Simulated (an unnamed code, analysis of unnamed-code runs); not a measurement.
# monolayer ZrS2 with S_Zr, part 3 of 3

We look for the structure, spin, formation energy and gap states of neutral S_Zr in monolayer ZrS2. Model: a cell of 27 host atoms with 1 Zr taken out and 1 S put in.

unnamed code; plane-wave PAW DFT, PBEsol and LDA; supercells relaxed in a periodic cell with vacuum, the primitive cell and the final single points with the Coulomb interaction cut along the normal.

So far, gap on the k-mesh (eV): step 4 (band edges against the vacuum level) 1.03.

## Step 6: Energies and states on the vacuum scale (continued)

Level of this step: plane-wave PAW DFT, PBEsol, Coulomb cut-off along the normal; single point of a defect in a monolayer on the structure relaxed with PBEsol (unnamed code).

States next to the filling edge at the first k-point, on the run's own zero (eigenstates.tsv). The participation number counts the atoms that a state is spread over, of 27; bands count from 0.

```
spin  band  energy (eV)  occupation  participation  largest share on  share
both    99       -7.203        2.00           14.5               S12   0.14
both   100       -7.094        2.00           19.1               S12   0.07
both   101       -7.005        2.00           13.4               S27   0.14
both   102       -6.999        2.00           13.3               S23   0.14
both   103       -6.491        2.00           18.4               S17   0.07
both   104       -6.487        2.00           18.4                S8   0.07
both   105       -5.137        0.00           17.7               Zr1   0.10
both   106       -5.134        0.00           15.4               Zr1   0.10
both   107       -5.134        0.00           16.2               Zr1   0.10
both   108       -4.891        0.00           15.4              Zr16   0.11
both   109       -4.887        0.00           15.4              Zr16   0.11
```

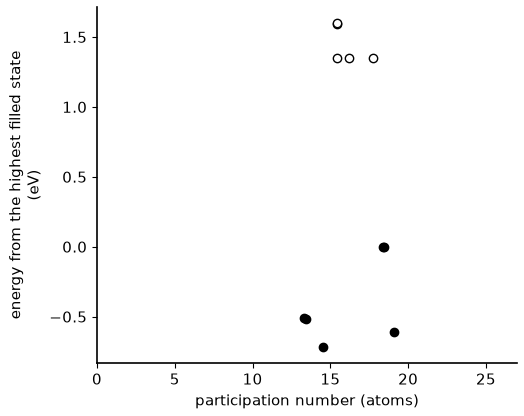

States next to the filling edge at the first k-point: energy against spread. Filled marks are occupied, open marks empty.

Under PBEsol at the first k-point of a 2×2×1 Γ-centred mesh, the highest filled state is spread over 18 of 27 atoms, and the lowest empty one, 1.35 eV above it, is spread over 18 of 27 atoms.

Löwdin populations of the atoms near the centre, and their excess over far atoms of the same element, which can also hold differences between inequivalent host sites (the log counts sites from 0):

```csv
atom,distance from the centre (Å),electrons,excess
S22,0.02,5.364,-0.952
S27,2.36,6.256,-0.060
S15,2.36,6.253,-0.063
S18,2.37,6.254,-0.063
S23,2.37,6.257,-0.059
S26,2.37,6.259,-0.057
S14,2.37,6.258,-0.059
Zr4,3.62,11.240,-0.009
```

Formation energy from total energies, with Zr (hcp) and S (S12 rings, Pnnm; not the stable S8 form) as references:

```csv
total moment (μB),formation energy (eV)
0,6.19
```

At the limits that the elements set: 1.48 eV (S-rich) and 8.55 eV (Zr-rich); other compounds of these elements are not counted.

## Step 7: The same structures under LDA

LDA on the structures relaxed with PBEsol shows how much of the energy belongs to the functional at a fixed structure; lattice and atoms are not at rest under it.

q0.point.lda/input.yaml reads:

```yaml
crystal:
  lattice:
    - [10.89796538, -8.5e-07, 0.0]
    - [-5.44898195, 9.4379153, 0.0]
    - [0.0, 0.0, 33.0]
  atoms:
    - { symbol: Zr, position: [-0.00052674, 0.33345216, 0.49899482] }
    - { symbol: S, position: [0.11104283, 0.22103581, 0.45533526] }
[... 12 atom lines left out ...]
    - { symbol: S, position: [0.562878, 0.46094466, 0.54077959] }
[... 2 atom lines left out ...]
    - { symbol: S, position: [0.56307804, 0.76956244, 0.54074699] }
[... 3 atom lines left out ...]
    - { symbol: S, position: [0.66553147, 0.66635152, 0.50032485] }
    - { symbol: S, position: [0.76979952, 0.56334465, 0.45920958] }
[... 2 atom lines left out ...]
    - { symbol: S, position: [0.76962459, 0.87335874, 0.45898218] }
    - { symbol: S, position: [0.87166421, 0.76957375, 0.54107104] }
  periodic: [true, true, false]
basis:
  ecutwfc: 420
  xc_grid: 2
hamiltonian:
  xc: lda
kpoints:
  mp_grid: { grid: [2, 2, 1] }
scf:
  occupations: { method: fixed }
  max_iter: 100
output:
  forces: true
  eigenvalues: true
checkpoint:
  write: "../q0.point.lda.run"
  compress: false
  write_wavefunctions: false
  write_every: 100000
```

Run with:

```
> dft run input.yaml --threads 4 --pin off --max-ram 9420MiB --backend cpu --events-out ev --progress --plain --runs-dir out
```

Numbers of over 12 decimals in the logs are rounded to 6 here.

Output:

```text
[...]
Crystal: 27 atoms, lattice volume = 3394.184 Å³
Basis set: ecut = 420 eV, 66399 PW (Γ), exchange–correlation on 150×150×450 points (8 copies of the dense FFT grid, shifted against one another)
Bands: 132, of which v1, the nominal top of the filled ones, is band 105 counted from 1 (104 counted from 0)
Symmetry: 1 space group operations
[...]
k-points: 4
[...]
SCF iter   1: F=—  HF=-49175.890403 eV  |F-HF|=—  |Δ(HF+E_count)|=         —  Δρ=2.66e-3  dr2=2.98e-1  ethr=1.77e-3  ⟨swp⟩=7.0  Hψ=2695  notcnv=0  defer=97
[...]
SCF iter  11: F=-49175.839776 eV  HF=-49175.839776 eV  |F-HF|=1.56e-8  |Δ(HF+E_count)|=   4.72e-9  Δρ=5.63e-7  dr2=2.99e-8  ethr=4.76e-11  ⟨swp⟩=22.5  Hψ=3632  notcnv=0
SCF 1 converged in 11 iterations: F = -49175.839776 eV  dr2 = 2.99e-8
[...]
SCF converged after 11 iterations
the last check of whether an eigenvalue changes by more than its tolerance under the output density was not made (no_room)
Free energy (F): -49175.839776 eV
[...]
Internal energy: -49175.839776 eV  (E = F + TS)
E sigma→0 (E₀):  -49175.839776 eV
Fermi energy:    -6.649601 eV
[...]
--- Forces (eV/Å), atoms counted from 1 ---
  atom   1  Zr     0.00278418     0.00371567     0.02723726
  atom   2  S      0.00233749     0.00278200     0.24017259
  [... 1 atom left out ...]
  atom   4  Zr     0.02211808     0.00142307    -0.00593688
  [... 2 atoms left out ...]
  atom   7  Zr     0.01971169     0.01113573     0.00179574
  [... 6 atoms left out ...]
  atom  14  S     -0.04654698    -0.01728421     0.20295192
  atom  15  S     -0.00203376    -0.03445056    -0.18594052
  [... 2 atoms left out ...]
  atom  18  S     -0.03073345     0.01721626    -0.18888803
  atom  19  Zr     0.00469360    -0.02628272    -0.00093660
  [... 2 atoms left out ...]
  atom  22  S      0.00188990    -0.00242168     0.00562569
  atom  23  S      0.02703285    -0.02025286     0.17845478
  [... 2 atoms left out ...]
  atom  26  S     -0.00900779     0.04399154     0.19893411
  atom  27  S      0.04039563     0.02984584    -0.20630451
  max |Σ_I F_I| component: 4.93e-5 eV/Å
--- Band table (eV) ---
[...]
[... further k-points left out ...]
```

Elapsed: 58 s, on 4 threads of Arm Neoverse V1, shared host; peak memory 8.2 GiB; 3.7 min of CPU time.

Formation energy from total energies, with Zr (hcp) and S (S12 rings, Pnnm; not the stable S8 form) as references:

| total moment (μB) | formation energy (eV) |
| --- | --- |
| 0 | 6.14 |

At the limits that the elements set: 1.46 eV (S-rich) and 8.49 eV (Zr-rich); other compounds of these elements are not counted.

Against PBEsol the formation energy goes from 6.19 to 6.14 eV.

## Step 8: What came out

| Quantity | Value |
| --- | --- |
| valence top of the perfect sheet below vacuum | 6.38 eV |
| gap of the perfect sheet (PBEsol) | 1.03 eV |
| largest displacement, common shift taken out | 0.19 Å |
| atoms nearest to the centre | S 0.02, S 2.36, S 2.36, S 2.37, S 2.37, S 2.37, S 2.37 Å |
| formation energy, elements as references (PBEsol) | 6.19 eV |
| formation energy, elements as references (LDA) | 6.14 eV |
| moment of the lowest state among those obtained | 0 μB |
| levels over 0.1 eV inside the gap, on about a quarter of the atoms or fewer | 0 |

What this shows: Under PBEsol the neutral defect costs 6.19 eV against the perfect sheet and the elements' reference phases, without spin polarisation, the only state obtained. At the first k-point no level inside the gap and clear of its edges is confined to about a quarter of the atoms or fewer. Across PBEsol and LDA the formation energy spans 0.05 eV on one structure. Keep in mind: the images lie 10.9 Å apart in the plane; semilocal functionals make the gap too small and spread bound carriers; Kohn–Sham levels are not transition levels, and excitons, strong in sheets, are left out; a free-standing sheet, no substrate.

[Logs are printed without paths, hosts, clocks, repeated set-up lines and the standing remarks that a program may print on its own settings, such as how far it seeks lower states.]

[Hosts, paths, dates, database ids (printed as entryN), source tags and the programs' standing remarks are cut or masked in the printed files.]

[Maps of the electrostatic potential energy from the unnamed code leave out the sawtooth potential of an applied field or a dipole correction, so their vacuum need not be flat.]
